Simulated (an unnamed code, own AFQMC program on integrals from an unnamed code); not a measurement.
# ZrC+ (quartet): AFQMC on the coupled-cluster ladder, def2-TZVP

How near does AFQMC come to the top of the ladder for ZrC+ (quartet)?

Method: def2-TZVP, frozen cores; program: unnamed code, Gaussian basis, and an in-house AFQMC program on its integrals; all values are calculated.

To be run: PBE (unrestricted); r2SCAN (unrestricted); PBE0 (unrestricted); B3LYP (unrestricted); CCSD(T) on UHF; wB97M-V (unrestricted); B2PLYP (unrestricted); CCSDT(Q) on UHF; Phaseless AFQMC, CISD trial on UHF; Phaseless AFQMC, single-determinant trial on UHF; Free-projection AFQMC, CISD trial on UHF.

2 further runs of the same task are left out: 2 that didn't finish.

## (1) What is computed

The geometry is a PBE0/def2-TZVP stationary point (not a proven minimum) of the parent state, kept for this charge and spin. No spin-orbit coupling is included. Elements past krypton take def2 core potentials.

2 atoms, charge 1, spin multiplicity 4.

Atoms are counted from 1 here; the program's logs count them from 0.

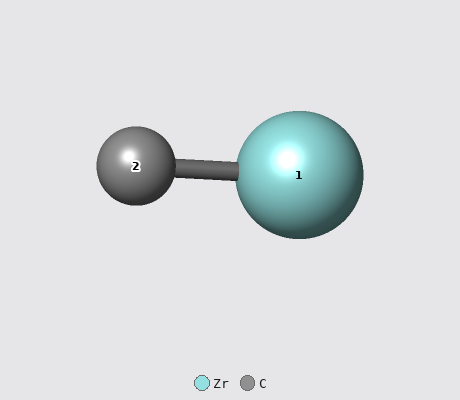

The geometry (zirconium light teal, carbon grey); atoms are numbered from 1 in the order of the file.

## (2) PBE (unrestricted)

in.yaml

```yaml
crystal:
  periodic: [false, false, false]
  atoms:
    - {symbol: Zr, position_ang: [0.000000, 0.000000, 0.000000]}
    - {symbol: C, position_ang: [0.000000, 0.000000, 1.754600]}
basis:
  gaussian: {orbitals: def2-TZVP}
total_charge: 1
magnetization: {spin_polarized: true, initial_magnetization: 3}
hamiltonian: {xc: {name: PBE}}
output: {orbitals: {seedname: orbitals}}
```

Command:

```bash
$ dft run in.yaml --threads 1 --pin off --events-out ev --progress --plain --max-ram 8192MiB --backend cpu
```

Log:

```text
Functional definition: PBE
  name "PBE"
  cite "Perdew, Burke & Ernzerhof, Phys. Rev. Lett. 77, 3865 (1996) doi:10.1103/PhysRevLett.77.3865"
  parent pbe
  parameter kappa = 0.804
  parameter beta = 0.06672455060314922
  exchange = pbe_x(kappa = kappa, mu = beta*pi^2/3)
  correlation = pbe_c(beta = beta)
501 factors; their error is unknown
mean field evaluation 1: about -2285.8755 eV, gradient 5.7e1 eV
mean field evaluation 2: about -2169.7196 eV, gradient 1.1e2 eV
mean field evaluation 4: about -2294.2295 eV, gradient 3.8e1 eV
mean field evaluation 8: about -2302.2613 eV, gradient 9.1e-2 eV
mean field evaluation 16: about -2302.2582 eV, gradient 4.8e-5 eV
mean field evaluation 32: about -2302.1199 eV, gradient 1.8e-6 eV
mean field evaluation 64: about -2302.1496 eV, gradient 4.8e-1 eV
mean field evaluation 96: about -2302.1198 eV, gradient 1.4e-1 eV
mean field -2302.25824589 eV, -84.6064300097 hartree, gradient 6.0e-6 eV, S^2 3.754210; 9 other end points of the search recorded, 0 dependent functions left out
reference -2302.25828515 eV, -84.6064314525 hartree; 10, 7 occupied and 61, 64 virtual orbitals, 501 factors
Total energy: -2302.25828515 eV, -84.6064314525 hartree
```

Run time: 8 s. Hardware: 1 thread of AMD EPYC 7R13 (Zen 3), shared host; peak memory 1.6 GiB.

From the report: ⟨S²⟩ of the determinant 3.754 (pure quartet: 3.75).

## (3) r2SCAN (unrestricted)

in.yaml, as its differences from that of step 2:

```diff
@@ -9,3 +9,2 @@
 magnetization: {spin_polarized: true, initial_magnetization: 3}
-hamiltonian: {xc: {name: PBE}}
-output: {orbitals: {seedname: orbitals}}
+hamiltonian: {xc: {name: r2SCAN}}
```

Same command.

Log, cut to the lines that bear on the results:

```text
Functional definition: r2SCAN
  name "r2SCAN"
  cite "Furness, Kaplan, Ning, Perdew & Sun, J. Phys. Chem. Lett. 11, 8208 (2020) doi:10.1021/acs.jpclett.0c02405"
  cite "Furness, Kaplan, Ning, Perdew & Sun, J. Phys. Chem. Lett. 11, 9248 (2020) doi:10.1021/acs.jpclett.0c03077"
  parent r2scan
[...]
501 factors; their error is unknown
[...]
mean field -2303.34843531 eV, -84.6464937321 hartree, gradient 4.1e-6 eV, S^2 3.759104; 8 other end points of the search recorded, 0 dependent functions left out
reference -2303.34844956 eV, -84.6464942556 hartree; 10, 7 occupied and 61, 64 virtual orbitals, 501 factors
Total energy: -2303.34844956 eV, -84.6464942556 hartree
```

It took 17 s on 1 thread of AMD EPYC 7R13 (Zen 3), shared host; peak memory 1.6 GiB.

From the report: ⟨S²⟩ of the determinant 3.759 (pure quartet: 3.75).

## (4) PBE0 (unrestricted)

in.yaml, as its differences from that of step 3:

```diff
@@ -9,2 +9,3 @@
 magnetization: {spin_polarized: true, initial_magnetization: 3}
-hamiltonian: {xc: {name: r2SCAN}}
+hamiltonian: {xc: {name: PBE0}}
+output: {orbitals: {seedname: orbitals}}
```

The command is unchanged.

Log:

```text
Functional definition: PBE0
  name "PBE0"
  cite "Adamo & Barone, J. Chem. Phys. 110, 6158 (1999) doi:10.1063/1.478522"
  cite "Perdew, Burke & Ernzerhof, Phys. Rev. Lett. 77, 3865 (1996) doi:10.1103/PhysRevLett.77.3865"
  parent pbe
  parameter a = 0.25
  parameter kappa = 0.804
  parameter beta = 0.06672455060314922
  exchange = (1 - a)*pbe_x(kappa = kappa, mu = beta*pi^2/3) + a*exact_x
  correlation = pbe_c(beta = beta)
579 factors; their error is unknown
mean field evaluation 1: about -2286.8494 eV, gradient 5.2e1 eV
mean field evaluation 2: about -2204.6276 eV, gradient 1.1e2 eV
mean field evaluation 4: about -2300.7681 eV, gradient 1.1e1 eV
mean field evaluation 8: about -2301.6227 eV, gradient 1.0e0 eV
mean field evaluation 16: about -2301.7100 eV, gradient 7.7e-3 eV
mean field evaluation 32: about -2301.5080 eV, gradient 2.7e0 eV
mean field -2301.70998612 eV, -84.5862818350 hartree, gradient 1.2e-5 eV, S^2 3.756623; 4 other end points of the search recorded, 0 dependent functions left out
reference -2301.71001447 eV, -84.5862828767 hartree; 10, 7 occupied and 61, 64 virtual orbitals, 579 factors
Total energy: -2301.71001447 eV, -84.5862828767 hartree
```

It took 4.9 s on 1 thread of AMD EPYC 7R13 (Zen 3), shared host; peak memory 1.6 GiB.

From the report: ⟨S²⟩ of the determinant 3.757 (pure quartet: 3.75).

## (5) B3LYP (unrestricted)

in.yaml, as its differences from that of step 4:

```diff
@@ -9,3 +9,2 @@
 magnetization: {spin_polarized: true, initial_magnetization: 3}
-hamiltonian: {xc: {name: PBE0}}
-output: {orbitals: {seedname: orbitals}}
+hamiltonian: {xc: {name: B3LYP}}
```

The command is unchanged.

Log, cut to the lines that bear on the results:

```text
Functional definition: B3LYP
  name "B3LYP"
  cite "Stephens, Devlin, Chabalowski & Frisch, J. Phys. Chem. 98, 11623 (1994) doi:10.1021/j100096a001"
  cite "Becke, Phys. Rev. A 38, 3098 (1988) doi:10.1103/PhysRevA.38.3098"
  cite "Lee, Yang & Parr, Phys. Rev. B 37, 785 (1988) doi:10.1103/PhysRevB.37.785"
  cite "Vosko, Wilk & Nusair, Can. J. Phys. 58, 1200 (1980) doi:10.1139/p80-159"
[...]
535 factors; their error is unknown
[...]
mean field -2303.62750659 eV, -84.6567494125 hartree, gradient 4.9e-6 eV, S^2 3.755931; 4 other end points of the search recorded, 0 dependent functions left out
reference -2303.62769835 eV, -84.6567564595 hartree; 10, 7 occupied and 61, 64 virtual orbitals, 535 factors
Total energy: -2303.62769835 eV, -84.6567564595 hartree
```

Wall time 5.5 s (1 thread of AMD EPYC 7R13 (Zen 3), shared host); peak memory 1.6 GiB.

From the report: ⟨S²⟩ of the determinant 3.756 (pure quartet: 3.75).

## (6) CCSD(T) on UHF

in.yaml, as its differences from that of step 5:

```diff
@@ -9,2 +9,2 @@
 magnetization: {spin_polarized: true, initial_magnetization: 3}
-hamiltonian: {xc: {name: B3LYP}}
+correlation: {method: ccsd_t, electrons: outside_noble_gas, hamiltonian_folder: ham}
```

Command:

```bash
$ dft run in.yaml --threads 1 --pin off --events-out ev --progress --plain --max-ram 24576MiB --backend cuda --devices 0, --max-vram 18GiB
```

Log, cut to the lines that bear on the results:

```text
Functional definition: HF
  name "HF"
  cite "Fock, Z. Phys. 61, 126 (1930) doi:10.1007/BF01340294"
  parent pbe
[...]
562 factors; integrals over basis functions are off by at most 8.7e-4 eV
[...]
mean field -2284.78064775 eV, -83.9641401250 hartree, gradient 9.8e-6 eV, S^2 3.841478; 29 other end points of the search recorded, 0 dependent functions left out
determinant -2284.78064775 eV, -83.9641401250 hartree, with singles and doubles -2289.64646898 eV, -84.1429557569 hartree
determinant -2284.69183457 eV, -83.9608763006 hartree, with singles and doubles -2289.58236950 eV, -84.1406001445 hartree
determinant -2284.19612358 eV, -83.9426592577 hartree, with singles and doubles -2289.18032981 eV, -84.1258254584 hartree
determinant -2284.06856256 eV, -83.9379714767 hartree, with singles and doubles -2288.78663589 eV, -84.1113574736 hartree
[...]
determinant -2281.62047937 eV, -83.8480060791 hartree, with singles and doubles -2285.88360797 eV, -84.0046731654 hartree
determinant -2284.78064775 eV, -83.9641401250 hartree, with singles and doubles -2289.61154879 eV, -84.1416724634 hartree
determinant -2284.69183457 eV, -83.9608763006 hartree, with singles and doubles -2289.54280423 eV, -84.1391461476 hartree
determinant -2284.19612358 eV, -83.9426592577 hartree, with singles and doubles -2289.14122989 eV, -84.1243885627 hartree
5 core orbitals not correlated: weight in the atoms' cores, before any rotation towards them, 0.975 or more for the frozen orbitals, at most 0.017 for the correlated occupied ones
reference -2284.78064775 eV, -83.9641401250 hartree; 5, 2 occupied and 61, 64 virtual orbitals, 562 factors
second order -4.37642843 eV of doubles, -0.00000000 eV of singles
cycle   1  -4.83089804 eV  change    3.0e-6 eV  update   4.3e-6
perturbative correction -0.28502114 eV, -0.0104743337 hartree
Total energy: -2289.89656693 eV, -84.1521466872 hartree
```

Run time: 51 s. Hardware: 1 × NVIDIA H100 80GB HBM3 with 1 thread of AMD EPYC 7R13 (Zen 3), shared host; peak host memory 1.6 GiB.

From the report: ⟨S²⟩ of the determinant 3.841 (pure quartet: 3.75); correlation -5.1159 eV; T1 0.048; largest double amplitude 0.05.

This run also writes the integrals to the folder ham.

## (7) wB97M-V (unrestricted)

in.yaml, as its differences from that of step 6:

```diff
@@ -9,2 +9,3 @@
 magnetization: {spin_polarized: true, initial_magnetization: 3}
-correlation: {method: ccsd_t, electrons: outside_noble_gas, hamiltonian_folder: ham}
+hamiltonian: {xc: {name: wB97M-V}}
+output: {orbitals: {seedname: orbitals}}
```

Command:

```bash
$ dft run in.yaml --threads 1 --pin off --events-out ev --progress --plain --max-ram 8192MiB --backend cpu
```

Log, cut to the lines that bear on the results:

```text
Functional definition: wB97M-V
  name "wB97M-V"
  cite "Mardirossian & Head-Gordon, J. Chem. Phys. 144, 214110 (2016) doi:10.1063/1.4952647"
  cite "Becke, J. Chem. Phys. 107, 8554 (1997) doi:10.1063/1.475007"
  cite "Vydrov & Van Voorhis, J. Chem. Phys. 133, 244103 (2010) doi:10.1063/1.3521275"
  # Of w^i u^j: cxij and so on, Table III.
[...]
  gx(w, u) = 1 - cx + cx01*u + cx10*w
  gss(w, u) = css00 + css04*u^4 + css10*w + css20*w^2 + css43*w^4*u^3
  gos(w, u) = cos00 + cos10*w + (cos20 + cos21*u)*w^2 + (cos60 + cos61*u)*w^6
[...]
      + integral(e_c_pw_mod_opposite_spin*gos(b97_w_opposite, b97_u_opposite)) + vv10(b, c)
532 factors; their error is unknown
135 factors; integrals over basis functions are off by at most 6.2e-5 eV
[...]
mean field -2300.59376056 eV, -84.5452613020 hartree, gradient 1.8e-5 eV, S^2 3.759198; 4 other end points of the search recorded, 0 dependent functions left out
reference -2300.59380073 eV, -84.5452627783 hartree; 10, 7 occupied and 61, 64 virtual orbitals, 532 factors
Total energy: -2300.59380073 eV, -84.5452627783 hartree
```

Wall time 20 s (1 thread of AMD EPYC 7R13 (Zen 3), shared host); peak memory 1.6 GiB.

From the report: ⟨S²⟩ of the determinant 3.759 (pure quartet: 3.75).

## (8) B2PLYP (unrestricted)

in.yaml, as its differences from that of step 7:

```diff
@@ -9,3 +9,3 @@
 magnetization: {spin_polarized: true, initial_magnetization: 3}
-hamiltonian: {xc: {name: wB97M-V}}
-output: {orbitals: {seedname: orbitals}}
+hamiltonian: {xc: {name: B2PLYP}}
+correlation: {electrons: outside_noble_gas}
```

The command is unchanged.

Log, cut to the lines that bear on the results:

```text
Functional definition: B2PLYP
  name "B2PLYP"
  cite "Grimme, J. Chem. Phys. 124, 034108 (2006) doi:10.1063/1.2148954"
  cite "Becke, Phys. Rev. A 38, 3098 (1988) doi:10.1103/PhysRevA.38.3098"
  cite "Lee, Yang & Parr, Phys. Rev. B 37, 785 (1988) doi:10.1103/PhysRevB.37.785"
[...]
562 factors; integrals over basis functions are off by at most 8.7e-4 eV
[...]
mean field -2296.46066899 eV, -84.3933729883 hartree, gradient 1.1e-6 eV, S^2 3.761892; 6 other end points of the search recorded, 0 dependent functions left out
5 core orbitals not correlated: weight in the atoms' cores, before any rotation towards them, 0.982 or more for the frozen orbitals, at most 0.012 for the correlated occupied ones
reference -2296.46078865 eV, -84.3933773857 hartree; 5, 2 occupied and 61, 64 virtual orbitals, 562 factors
second order -6.01003452 eV of doubles, -0.00000000 eV of singles
Total energy: -2298.08349797 eV, -84.4530108534 hartree
```

It took 8 s on 1 thread of AMD EPYC 7R13 (Zen 3), shared host; peak memory 1.6 GiB.

From the report: ⟨S²⟩ of the determinant 3.762 (pure quartet: 3.75).

[end of part 1 of 2]
